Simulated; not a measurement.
# ZnAg2S2: from a guess to a relaxed structure, part 3 of 4

Where does this trial cell of ZnAg2S2 go when cell and atoms are let free?

DFT PBE, scalar-relativistic, plane waves, PAW. Earlier steps stand in the parts before.

## Step 6: Relaxation on the finer mesh

The end of the coarse run is made exact in the group found at a tolerance of 0.06 Å and reduced to its primitive cell.

The input, input.yaml:

```yaml
crystal:
  lattice:
    - [3.8940417598, 0.0, 0.0]
    - [-1.9470208799, 3.3723390874, 0.0]
    - [0.0, 0.0, 7.0804663902]
  atoms:
    - { symbol: Zn, position: [0.0, 0.0, 0.0] }
    - { symbol: Ag, position: [0.6666666667, 0.3333333333, 0.3824608578] }
    - { symbol: Ag, position: [0.3333333333, 0.6666666667, 0.6175391422] }
    - { symbol: S, position: [0.3333333333, 0.6666666667, 0.1907704531] }
    - { symbol: S, position: [0.6666666667, 0.3333333333, 0.8092295469] }
basis:
  ecutwfc: 420
kpoints:
  mp_grid: { grid: [12, 12, 6] }
hamiltonian:
  xc: pbe
scf:
  occupations: { method: gaussian, width: 0.1 }
output:
  forces: true
  stress: true
  eigenvalues: true
  write_density: true
  write_potential: true
  elf: true
  volumetric_format: npy
relax:
  adjacent_minimum: "off"
  f_tol: 0.01
  max_steps: 80
  cell: { stress_tol: 0.05 }
```

Run with:

```
$ dft run input.yaml --threads 1 --pin off --max-ram 2560MiB --backend cpu --events-out ev --progress --plain --runs-dir out
```

The program printed:

```text
Warning: RAYON_NUM_THREADS=1 ignored (pool sized by the plan → 1); use --threads N
[... 10 set-up lines as earlier in the session ...]
Crystal: 5 atoms, lattice volume = 92.981 Å³
Basis set: ecut = 420 eV, 1859 PW (Γ), exchange–correlation on 54×54×96 points (8 copies of the dense FFT grid, shifted against one another)
Bands: 38, of which v1, the nominal top of the filled ones, is band 31 counted from 1 (30 counted from 0)
[... 1 set-up line as earlier in the session ...]
Space group: P-3m1 (ITA 164), of the structure as read, at distance tolerance 4.5e-5 Å
k-points: 100 of 864
[... 10 set-up lines as earlier in the session ...]
SCF iter   1: F=—  HF=-20304.911333 eV  |F-HF|=—  |Δ(HF+E_count)|=         —  Δρ=2.26e-3  dr2=3.69e-3  ethr=1.77e-3  ⟨swp⟩=5.7  Hψ=14211  notcnv=0  defer=3
preconditioner: auto → Kerker (q_TF=auto, 2.550 Å⁻¹)  [metal: Δε(μ)=0.098 eV  Ē_g=9.719 eV  σ=0.100 eV  W_gap=0.43  n_scr=22 (ndim 8)  ℏωp=26.1 eV  f_vac=0.012  D(μ)=0.34/eV (n_scr^D=0)]
SCF iter   2: F=—  HF=-20304.912200 eV  |F-HF|=—  |Δ(HF+E_count)|=   8.68e-4  Δρ=1.05e-3  dr2=7.30e-4  ethr=5.95e-6  ⟨swp⟩=2.4  Hψ=7328  notcnv=0  defer=8
SCF iter   3: F=—  HF=-20304.912257 eV  |F-HF|=—  |Δ(HF+E_count)|=   5.64e-5  Δρ=4.56e-4  dr2=1.70e-4  ethr=1.18e-6  ⟨swp⟩=2.6  Hψ=5912  notcnv=0  defer=8
SCF iter   4: F=—  HF=-20304.912267 eV  |F-HF|=—  |Δ(HF+E_count)|=   1.07e-5  Δρ=1.63e-4  dr2=2.92e-5  ethr=2.74e-7  ⟨swp⟩=2.4  Hψ=5746  notcnv=0  defer=8
SCF iter   5: F=—  HF=-20304.912259 eV  |F-HF|=—  |Δ(HF+E_count)|=   8.54e-6  Δρ=8.40e-5  dr2=1.07e-5  ethr=4.70e-8  ⟨swp⟩=2.0  Hψ=5440  notcnv=0  defer=8
SCF iter   6: F=—  HF=-20304.912259 eV  |F-HF|=—  |Δ(HF+E_count)|=   4.81e-7  Δρ=3.28e-5  dr2=1.89e-6  ethr=1.73e-8  ⟨swp⟩=2.0  Hψ=5625  notcnv=0  defer=8
SCF iter   7: F=—  HF=-20304.912260 eV  |F-HF|=—  |Δ(HF+E_count)|=   3.40e-7  Δρ=8.59e-6  dr2=1.11e-7  ethr=3.05e-9  ⟨swp⟩=2.0  Hψ=5187  notcnv=0  defer=8
SCF iter   8: F=-20304.912260 eV  HF=-20304.912260 eV  |F-HF|=1.51e-9  |Δ(HF+E_count)|=   5.79e-8  Δρ=2.00e-6  dr2=4.30e-9  ethr=1.61e-10  ⟨swp⟩=10.9  Hψ=24604  notcnv=0
SCF 1 converged in 8 iterations: F = -20304.912260 eV  dr2 = 4.30e-9
relax step   1: F+E_penalty+E_count = -20304.91225961 eV  Δ(F+E_penalty+E_count) = +0.000e0 eV  max|allowed force component| = 3.066e-3 eV/Å  Δτ_max = 0.0000 Å  P = -0.013 GPa  Ω = 92.981 Å³  (8 SCF iters, dr2 threshold 1.00e-7 eV, accepted)
Crystal: 5 atoms, lattice volume = 92.985 Å³
[... 2 set-up lines as earlier in the session ...]
iter 1 solved again at ethr=3.97e-8 eV; its pass at ethr=3.10e-3 eV (dr2=2.46e-5 eV) is discarded
SCF iter   1: F=—  HF=-20304.912353 eV  |F-HF|=—  |Δ(HF+E_count)|=         —  Δρ=1.15e-4  dr2=1.29e-5  ethr=3.97e-8  ⟨swp⟩=3.0  Hψ=16385  notcnv=0
preconditioner: auto → Kerker (q_TF=auto, 2.550 Å⁻¹)  [metal: Δε(μ)=0.093 eV  Ē_g=9.711 eV  σ=0.100 eV  W_gap=0.45  n_scr=22 (ndim 8)  ℏωp=26.1 eV  f_vac=0.013  D(μ)=0.36/eV (n_scr^D=0)]
SCF iter   2: F=—  HF=-20304.912348 eV  |F-HF|=—  |Δ(HF+E_count)|=   5.22e-6  Δρ=5.92e-5  dr2=3.81e-6  ethr=2.08e-8  ⟨swp⟩=2.6  Hψ=5305  notcnv=0
SCF iter   3: F=—  HF=-20304.912347 eV  |F-HF|=—  |Δ(HF+E_count)|=   5.84e-7  Δρ=2.25e-5  dr2=1.03e-6  ethr=6.14e-9  ⟨swp⟩=1.9  Hψ=5288  notcnv=0
SCF iter   4: F=—  HF=-20304.912347 eV  |F-HF|=—  |Δ(HF+E_count)|=   1.41e-7  Δρ=1.30e-5  dr2=1.41e-7  ethr=1.65e-9  ⟨swp⟩=2.0  Hψ=5941  notcnv=0
SCF iter   5: F=—  HF=-20304.912347 eV  |F-HF|=—  |Δ(HF+E_count)|=   4.95e-8  Δρ=6.06e-6  dr2=4.19e-8  ethr=2.28e-10  ⟨swp⟩=2.1  Hψ=5605  notcnv=0
SCF iter   6: F=-20304.912347 eV  HF=-20304.912347 eV  |F-HF|=5.46e-10  |Δ(HF+E_count)|=   2.70e-9  Δρ=1.52e-6  dr2=3.40e-9  ethr=2.76e-11  ⟨swp⟩=7.0  Hψ=20615  notcnv=0
SCF 2 converged in 6 iterations: F = -20304.912347 eV  dr2 = 3.40e-9
relax step   2: F+E_penalty+E_count = -20304.91234673 eV  Δ(F+E_penalty+E_count) = -8.711e-5 eV  max|allowed force component| = 9.345e-3 eV/Å  Δτ_max = 0.0009 Å  P = -0.013 GPa  Ω = 92.985 Å³  energy of the carried Pulay correction = -7.699e-7 eV  (6 SCF iters, dr2 threshold 1.71e-8 eV, accepted)
Crystal: 5 atoms, lattice volume = 93.042 Å³
iter 1 solved again at ethr=5.34e-8 eV; its pass at ethr=3.10e-3 eV (dr2=3.31e-5 eV) is discarded
SCF iter   1: F=—  HF=-20304.912391 eV  |F-HF|=—  |Δ(HF+E_count)|=         —  Δρ=1.35e-4  dr2=1.17e-5  ethr=5.34e-8  ⟨swp⟩=3.1  Hψ=17072  notcnv=0
preconditioner: auto → Kerker (q_TF=auto, 2.550 Å⁻¹)  [metal: Δε(μ)=0.091 eV  Ē_g=9.708 eV  σ=0.100 eV  W_gap=0.46  n_scr=22 (ndim 8)  ℏωp=26.1 eV  f_vac=0.013  D(μ)=0.38/eV (n_scr^D=0)]
SCF iter   2: F=—  HF=-20304.912396 eV  |F-HF|=—  |Δ(HF+E_count)|=   4.12e-6  Δρ=7.69e-5  dr2=4.41e-6  ethr=1.88e-8  ⟨swp⟩=1.0  Hψ=3846  notcnv=0
SCF iter   3: F=—  HF=-20304.912391 eV  |F-HF|=—  |Δ(HF+E_count)|=   4.88e-6  Δρ=2.84e-5  dr2=6.14e-7  ethr=7.11e-9  ⟨swp⟩=2.0  Hψ=5855  notcnv=0
SCF iter   4: F=—  HF=-20304.912390 eV  |F-HF|=—  |Δ(HF+E_count)|=   2.03e-7  Δρ=1.25e-5  dr2=2.52e-7  ethr=9.91e-10  ⟨swp⟩=2.0  Hψ=5781  notcnv=0
SCF iter   5: F=—  HF=-20304.912390 eV  |F-HF|=—  |Δ(HF+E_count)|=   7.24e-9  Δρ=5.29e-6  dr2=3.39e-8  ethr=4.07e-10  ⟨swp⟩=2.3  Hψ=6001  notcnv=0
SCF iter   6: F=—  HF=-20304.912390 eV  |F-HF|=—  |Δ(HF+E_count)|=  7.93e-10  Δρ=1.69e-6  dr2=3.78e-9  ethr=5.47e-11  ⟨swp⟩=2.6  Hψ=6818  notcnv=0
SCF iter   7: F=—  HF=-20304.912390 eV  |F-HF|=—  |Δ(HF+E_count)|=   1.14e-9  Δρ=8.12e-7  dr2=9.21e-10  ethr=6.10e-12  ⟨swp⟩=2.0  Hψ=5903  notcnv=0
SCF iter   8: F=—  HF=-20304.912390 eV  |F-HF|=—  |Δ(HF+E_count)|=  1.82e-10  Δρ=2.67e-7  dr2=1.97e-10  ethr=1.49e-12  ⟨swp⟩=2.4  Hψ=5470  notcnv=0
SCF iter   9: F=-20304.912390 eV  HF=-20304.912390 eV  |F-HF|=2.18e-11  |Δ(HF+E_count)|=  2.91e-11  Δρ=1.02e-7  dr2=3.64e-11  ethr=1.00e-12  ⟨swp⟩=5.3  Hψ=15847  notcnv=0
SCF 3 converged in 9 iterations: F = -20304.912390 eV  dr2 = 3.64e-11
relax step   3: F+E_penalty+E_count = -20304.91239041 eV  Δ(F+E_penalty+E_count) = -4.368e-5 eV  max|allowed force component| = 4.693e-3 eV/Å  Δτ_max = 0.0025 Å  P = -0.072 GPa  Ω = 93.042 Å³  energy of the carried Pulay correction = -2.021e-5 eV  (9 SCF iters, accepted)
Crystal: 5 atoms, lattice volume = 92.885 Å³
Basis set: ecut = 420 eV, 1835 PW (Γ), exchange–correlation on 54×54×96 points (8 copies of the dense FFT grid, shifted against one another)
iter 1 solved again at ethr=4.43e-8 eV; its pass at ethr=3.10e-3 eV (dr2=2.75e-5 eV) is discarded
SCF iter   1: F=—  HF=-20304.912467 eV  |F-HF|=—  |Δ(HF+E_count)|=         —  Δρ=1.47e-4  dr2=2.44e-5  ethr=4.43e-8  ⟨swp⟩=2.9  Hψ=16372  notcnv=0
preconditioner: auto → Kerker (q_TF=auto, 2.551 Å⁻¹)  [metal: Δε(μ)=0.091 eV  Ē_g=9.716 eV  σ=0.100 eV  W_gap=0.47  n_scr=22 (ndim 8)  ℏωp=26.1 eV  f_vac=0.012  D(μ)=0.39/eV (n_scr^D=0)]
SCF iter   2: F=—  HF=-20304.912478 eV  |F-HF|=—  |Δ(HF+E_count)|=   1.14e-5  Δρ=6.94e-5  dr2=5.86e-6  ethr=3.94e-8  ⟨swp⟩=2.6  Hψ=5331  notcnv=0
SCF iter   3: F=—  HF=-20304.912462 eV  |F-HF|=—  |Δ(HF+E_count)|=   1.57e-5  Δρ=2.69e-5  dr2=1.37e-6  ethr=9.45e-9  ⟨swp⟩=1.0  Hψ=3800  notcnv=0
SCF iter   4: F=—  HF=-20304.912462 eV  |F-HF|=—  |Δ(HF+E_count)|=   1.47e-7  Δρ=8.73e-6  dr2=8.38e-8  ethr=2.21e-9  ⟨swp⟩=2.8  Hψ=5990  notcnv=0
SCF iter   5: F=—  HF=-20304.912462 eV  |F-HF|=—  |Δ(HF+E_count)|=   7.43e-9  Δρ=7.21e-6  dr2=3.81e-8  ethr=2.30e-11  ⟨swp⟩=8.2  Hψ=22606  notcnv=0
SCF iter   6: F=-20304.912462 eV  HF=-20304.912462 eV  |F-HF|=2.33e-10  |Δ(HF+E_count)|=   1.84e-8  Δρ=1.87e-6  dr2=3.26e-9  ethr=2.30e-11  ⟨swp⟩=5.1  Hψ=21664  notcnv=0
SCF 4 converged in 6 iterations: F = -20304.912462 eV  dr2 = 3.26e-9
relax step   4: F+E_penalty+E_count = -20304.91246196 eV  Δ(F+E_penalty+E_count) = -7.155e-5 eV  max|allowed force component| = 4.984e-3 eV/Å  Δτ_max = 0.0020 Å  P = +0.048 GPa  Ω = 92.885 Å³  energy of the carried Pulay correction = +3.655e-5 eV  (6 SCF iters, dr2 threshold 1.43e-8 eV, accepted)
Crystal: 5 atoms, lattice volume = 92.946 Å³
iter 1 solved again at ethr=7.54e-9 eV; its pass at ethr=3.10e-3 eV (dr2=4.68e-6 eV) is discarded
SCF iter   1: F=—  HF=-20304.912455 eV  |F-HF|=—  |Δ(HF+E_count)|=         —  Δρ=5.79e-5  dr2=4.48e-6  ethr=7.54e-9  ⟨swp⟩=2.8  Hψ=16210  notcnv=0
preconditioner: auto → Kerker (q_TF=auto, 2.550 Å⁻¹)  [metal: Δε(μ)=0.091 eV  Ē_g=9.714 eV  σ=0.100 eV  W_gap=0.47  n_scr=22 (ndim 8)  ℏωp=26.1 eV  f_vac=0.012  D(μ)=0.39/eV (n_scr^D=0)]
SCF iter   2: F=—  HF=-20304.912456 eV  |F-HF|=—  |Δ(HF+E_count)|=   1.42e-6  Δρ=2.66e-5  dr2=1.07e-6  ethr=7.22e-9  ⟨swp⟩=2.7  Hψ=5341  notcnv=0
SCF iter   3: F=—  HF=-20304.912456 eV  |F-HF|=—  |Δ(HF+E_count)|=   1.30e-7  Δρ=1.02e-5  dr2=2.62e-7  ethr=1.72e-9  ⟨swp⟩=1.0  Hψ=3803  notcnv=0
SCF iter   4: F=—  HF=-20304.912456 eV  |F-HF|=—  |Δ(HF+E_count)|=   2.95e-8  Δρ=5.73e-6  dr2=2.77e-8  ethr=4.23e-10  ⟨swp⟩=2.0  Hψ=5854  notcnv=0
SCF iter   5: F=—  HF=-20304.912456 eV  |F-HF|=—  |Δ(HF+E_count)|=   1.25e-8  Δρ=2.40e-6  dr2=9.00e-9  ethr=1.19e-11  ⟨swp⟩=7.1  Hψ=21236  notcnv=0
SCF iter   6: F=-20304.912456 eV  HF=-20304.912456 eV  |F-HF|=5.64e-10  |Δ(HF+E_count)|=   1.53e-9  Δρ=8.98e-7  dr2=1.09e-9  ethr=1.19e-11  ⟨swp⟩=6.2  Hψ=18936  notcnv=0
SCF 5 converged in 6 iterations: F = -20304.912456 eV  dr2 = 1.09e-9
relax step   5: F+E_penalty+E_count = -20304.91245618 eV  Δ(F+E_penalty+E_count) = +5.785e-6 eV  max|allowed force component| = 3.709e-4 eV/Å  Δτ_max = 0.0008 Å  P = -0.000 GPa  Ω = 92.946 Å³  energy of the carried Pulay correction = +1.458e-5 eV  (6 SCF iters, dr2 threshold 7.40e-9 eV, accepted)
[... 1 set-up line as earlier in the session ...]
iter 1 solved again at ethr=1.47e-7 eV; its pass at ethr=3.10e-3 eV (dr2=9.14e-5 eV) is discarded
SCF iter   1: F=—  HF=-20304.912403 eV  |F-HF|=—  |Δ(HF+E_count)|=         —  Δρ=6.14e-5  dr2=8.93e-8  ethr=1.47e-7  ⟨swp⟩=3.0  Hψ=23597  notcnv=0
preconditioner: auto → Kerker (q_TF=auto, 2.550 Å⁻¹)  [metal: Δε(μ)=0.091 eV  Ē_g=9.714 eV  σ=0.100 eV  W_gap=0.47  n_scr=22 (ndim 8)  ℏωp=26.1 eV  f_vac=0.013  D(μ)=0.39/eV (n_scr^D=0)]
SCF iter   2: F=—  HF=-20304.912433 eV  |F-HF|=—  |Δ(HF+E_count)|=   3.00e-5  Δρ=3.12e-5  dr2=2.31e-8  ethr=1.44e-10  ⟨swp⟩=2.0  Hψ=6599  notcnv=0
SCF iter   3: F=—  HF=-20304.912443 eV  |F-HF|=—  |Δ(HF+E_count)|=   9.77e-6  Δρ=9.75e-7  dr2=5.08e-10  ethr=3.72e-11  ⟨swp⟩=2.5  Hψ=6304  notcnv=0
SCF iter   4: F=—  HF=-20304.912443 eV  |F-HF|=—  |Δ(HF+E_count)|=   4.27e-9  Δρ=2.69e-7  dr2=1.38e-10  ethr=1.00e-12  ⟨swp⟩=7.2  Hψ=19056  notcnv=0
SCF iter   5: F=—  HF=-20304.912443 eV  |F-HF|=—  |Δ(HF+E_count)|=  3.64e-12  Δρ=1.54e-7  dr2=5.34e-11  ethr=1.00e-12  ⟨swp⟩=5.0  Hψ=15104  notcnv=0
SCF iter   6: F=-20304.912443 eV  HF=-20304.912443 eV  |F-HF|=2.18e-11  |Δ(HF+E_count)|=  3.64e-12  Δρ=1.16e-7  dr2=1.51e-11  ethr=1.00e-12  ⟨swp⟩=5.0  Hψ=14949  notcnv=0
SCF 6 converged in 6 iterations: F = -20304.912443 eV  dr2 = 1.51e-11
relax step   6: F+E_penalty+E_count = -20304.91244294 eV  Δ(F+E_penalty+E_count) = +1.324e-5 eV  max|allowed force component| = 3.817e-4 eV/Å  Δτ_max = 0.0000 Å  P = -0.000 GPa  Ω = 92.946 Å³  stress off target by 2.71e-3 GPa  SCF on the basis re-selected at this cell (its energy is not comparable with the rows above)  (6 SCF iters)
basis re-selected at this cell: Δ(F+E_penalty+E_count) = +1.324e-5 eV, ΔP = +0.000 GPa vs the last step (what re-selecting the basis moved, of the pressure what is left beyond the Pulay correction that the steps carried, after the strain that the cell walked since its last selection, with what the two solves' SCF thresholds leave and, on support functions, any second-order correction that the steps lacked; it is no measure of the basis error at this ecutwfc). This SCF's stress stands 2.71e-3 GPa from its target on what of the cell is left free (relax.cell.stress_tol is 5.00e-2 GPa) and its largest allowed force component is 3.82e-4 eV/Å (relax.f_tol is 1.00e-2 eV/Å): within both
SCF converged after 6 iterations
Free energy (F): -20304.912443 eV
Harris-Foulkes:  -20304.912443 eV  (|F-HF|=2.18e-11)
Internal energy: -20304.910504 eV  (E = F + TS)
E sigma→0 (E₀):  -20304.911474 eV
Entropy (-TS):   -0.001939 eV (-0.388 meV/atom)
Fermi energy:    10.155534 eV
--- Per-component energies (eV) ---
  E_band       = -609.053695
  E_kinetic    = 1397.912476
  E_local      = -8074.833439  (includes V_loc(G=0)·N_el)
  E_nonlocal   = 837.632579
  E_hartree    = 3581.253563
  E_xc         = -697.960731
  E_vxc        = -692.511341  (∫ρ·V_xc dr)
  E_paw        = -10838.611006  (= ΣΔE_a)
  E_vpaw       = -1239.761292  (= ΣTr[D̂ρ^β])
  E_aug_tail   = 0.000252  (compensation charges beyond the density's cutoff)
  E_ewald      = -6510.304197
  E_smearing   = -0.001939  (= −TS)
  E_closure    = 0.000000  (closes the sum)
  Σ components = -20304.912443   (vs F -20304.912443, Δ=0.00e0)
--- Forces (eV/Å), atoms counted from 1 ---
  atom   1  Zn     0.00000000     0.00000000     0.00000000
  atom   2  Ag    -0.00000000    -0.00000000     0.00038173
  atom   3  Ag     0.00000000     0.00000000    -0.00038173
  atom   4  S      0.00000000     0.00000000    -0.00011170
  atom   5  S     -0.00000000    -0.00000000     0.00011170
  max |Σ_I F_I| component: 1.85e-17 eV/Å
--- Stress (GPa, compression-positive) ---
        0.001225      -0.000000       0.000000
        0.000000       0.001225      -0.000000
        0.000000      -0.000000      -0.002709
  P = ⅓ Tr σ = -0.0001 GPa (-0.001 kbar)
--- Band table (eV; the first three rows and the last of 100) ---
  k-point 0: bands = ["-80.9319", "-80.9180", "-44.4836", "-44.4414", "-44.4414", "-44.4280", "-44.3925", "-44.3925", "-3.1847", "-2.1669", "3.4675", "3.5469", "3.5469", "3.8024", "3.8024", "4.6582", "5.3867", "5.4596", "5.4596", "5.7330", "5.7330", "6.4323", "6.4323", "7.3042", "7.4217", "7.4217", "9.2695", "9.3879", "9.6813", "9.6813", "9.9400", "9.9400", "13.3332", "13.8386", "16.1265", "16.1265", "17.9803", "18.0001"]
  k-point 1: bands = ["-80.9319", "-80.9180", "-44.4836", "-44.4414", "-44.4414", "-44.4280", "-44.3925", "-44.3925", "-3.1621", "-2.2019", "3.4876", "3.5446", "3.5446", "3.8032", "3.8032", "4.6541", "5.4684", "5.4737", "5.4737", "5.7269", "5.7269", "6.4214", "6.4214", "7.3031", "7.4240", "7.4240", "8.5241", "9.7009", "9.7009", "9.9310", "9.9310", "10.2185", "13.1705", "13.7628", "15.9676", "15.9676", "17.7453", "18.1867"]
  k-point 2: bands = ["-80.9319", "-80.9180", "-44.4836", "-44.4414", "-44.4414", "-44.4280", "-44.3925", "-44.3925", "-3.1119", "-2.2769", "3.5262", "3.5399", "3.5399", "3.8047", "3.8047", "4.6499", "5.5042", "5.5042", "5.6565", "5.7126", "5.7126", "6.3995", "6.3995", "7.3109", "7.4280", "7.4280", "7.8899", "9.7485", "9.7485", "9.9051", "9.9051", "11.1231", "12.7176", "13.5978", "15.7158", "15.7158", "17.4951", "18.4305"]
  k-point 99: bands = ["-80.9248", "-80.9248", "-44.4762", "-44.4762", "-44.4513", "-44.3981", "-44.3981", "-44.3860", "-2.0489", "-2.0489", "3.6549", "3.6549", "3.7756", "3.7756", "3.7896", "4.4873", "5.2042", "5.2042", "5.2996", "6.1159", "6.3763", "6.3763", "6.9537", "6.9537", "7.0132", "7.1070", "7.1070", "7.2669", "7.9255", "9.1225", "9.1225", "13.0050", "13.0050", "13.5913", "14.3653", "17.3858", "17.5347", "17.5347"]
--- Relaxed structure (5 steps of the walk, 5 accepted, 1 SCFs on fresh bases) ---
  F+E_penalty+E_count = -20304.91244294 eV   max|allowed force component| = 3.817e-4 eV/Å   (the final SCF, on the basis selected at the relaxed cell)
  cell:  # Å, volume = 92.9459 Å³
    - [3.8845845985260583, -5.297364210198017e-33, 0.0]
    - [-1.9422922992630292, 3.3641489454733406, 4.969956310724134e-33]
    - [0.0, 1.4548488103407777e-32, 7.1123038837290355]
  atoms:
    - { symbol: Zn, position: [-1.2595276413043092e-34, -6.520014633351807e-35, -2.2667173769005943e-36] }
    - { symbol: Ag, position: [0.6666666666666666, 0.3333333333333333, 0.3822714519439914] }
    - { symbol: Ag, position: [0.3333333333333333, 0.6666666666666666, 0.6177285480560084] }
    - { symbol: S, position: [0.3333333333333333, 0.6666666666666666, 0.1903780209402089] }
    - { symbol: S, position: [0.6666666666666666, 0.3333333333333333, 0.8096219790597909] }
```

It took 2.1 min on 1 thread of Arm Neoverse V1, shared host; peak memory 0.55 GiB.

Step by step:

```
step  E - E(step 1) (eV/cell)  largest force component (eV/Å)  pressure (GPa)  volume (Å³)
   1                   0.0000                          0.0031           -0.01        92.98
   2                  -0.0001                          0.0093           -0.01        92.99
   3                  -0.0001                          0.0047           -0.07        93.04
   4                  -0.0002                          0.0050            0.05        92.89
   5                  -0.0002                          0.0004            0.00        92.95
   6                  -0.0002                          0.0004            0.00        92.95
```

Step 1 is the start. Step 6 repeats the geometry before it on a plane-wave basis chosen anew for that cell, so its energy need not be comparable with the rows above.

|  | before | after | change |
| --- | --- | --- | --- |
| a (Å) | 3.894 | 3.885 | -0.2 % |
| b (Å) | 3.894 | 3.885 | -0.2 % |
| c (Å) | 7.080 | 7.112 | +0.4 % |
| volume (Å³/atom) | 18.60 | 18.59 | 0.0 % |
| shortest distance (Å) | 2.623 | 2.620 | -0.1 % |
| space group (0.01 Å) | P-3m1 | P-3m1 | same |

The run keeps the 12 symmetry operations of the start, so it could not have lowered the symmetry.

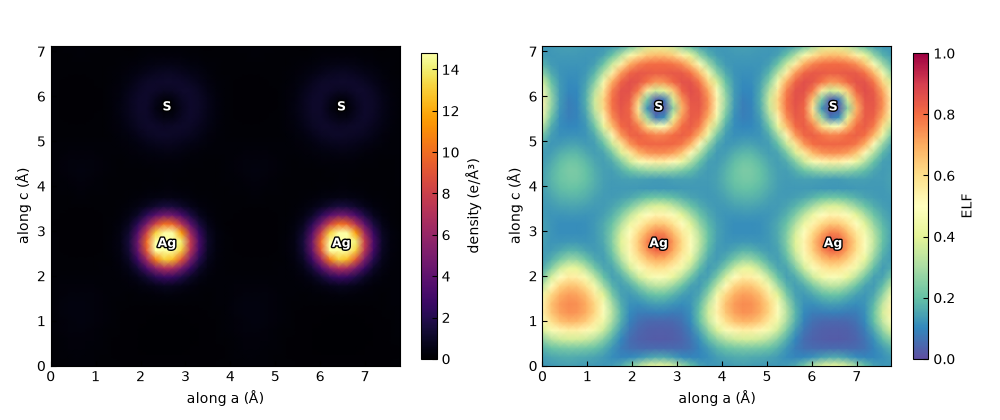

Density (left) and ELF (right) in a lattice plane of the grid's cell (edges 3.88 and 7.11 Å, at 0.333 of the third edge), which holds Ag and S. Only atoms in the plane are labelled; the density scale stops at 14.79 e/Å³. Both are smooth fields of the valence electrons: close to the nuclei they are not physical.

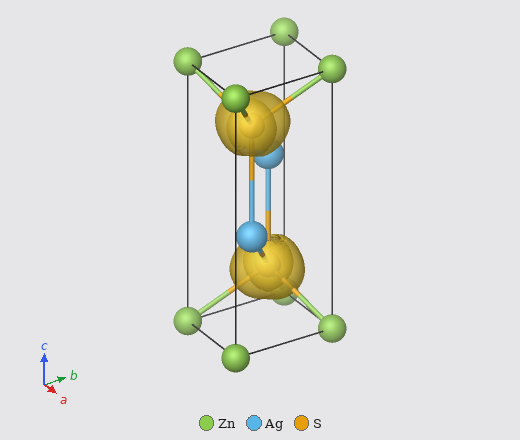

Surface of ELF = 0.82, drawn in one cell.

Outside the cores ELF peaks at 0.88 in the shell around S, 0.8 Å from S.

## Step 7: A run with other settings

Edit input.yaml of step 6 so:

```diff
@@ -14,3 +14,3 @@
 kpoints:
-  mp_grid: { grid: [12, 12, 6] }
+  mp_grid: { grid: [1, 1, 1] }
 hamiltonian:
@@ -19,10 +19,7 @@
   occupations: { method: gaussian, width: 0.1 }
+  max_iter: 100
 output:
   forces: true
+  eigenvalues: true
   stress: true
-  eigenvalues: true
-  write_density: true
-  write_potential: true
-  elf: true
-  volumetric_format: npy
 relax:
```

Run with:

```
$ dft run input.yaml --threads 1 --pin off --max-ram 2560MiB --backend cpu --events-out ev --progress --plain --runs-dir out
```

The program printed, shortened:

```text
Warning: RAYON_NUM_THREADS=1 ignored (pool sized by the plan → 1); use --threads N
[...]
[... 5 set-up lines as earlier in the session ...]
[...]
Crystal: 5 atoms, lattice volume = 92.981 Å³
[...]
    - [-1.4912200305992964e-32, 6.110365003431267e-32, 15.673707089340938]
  atoms:
    - { symbol: Zn, position: [-1.759944447088213e-33, 6.823409474867263e-35, 9.248799105771159e-19] }
    - { symbol: Ag, position: [0.6666666666666667, 0.33333333333333337, 0.42391036209796945] }
    - { symbol: Ag, position: [0.33333333333333337, 0.6666666666666667, 0.5760896379020306] }
    - { symbol: S, position: [0.33333333333333337, 0.6666666666666667, 0.3030453614650305] }
    - { symbol: S, position: [0.6666666666666667, 0.33333333333333337, 0.6969546385349699] }
```

It took 42 s on 1 thread of Arm Neoverse V1, shared host; peak memory 0.32 GiB.

(Continued in part 4 of 4.)
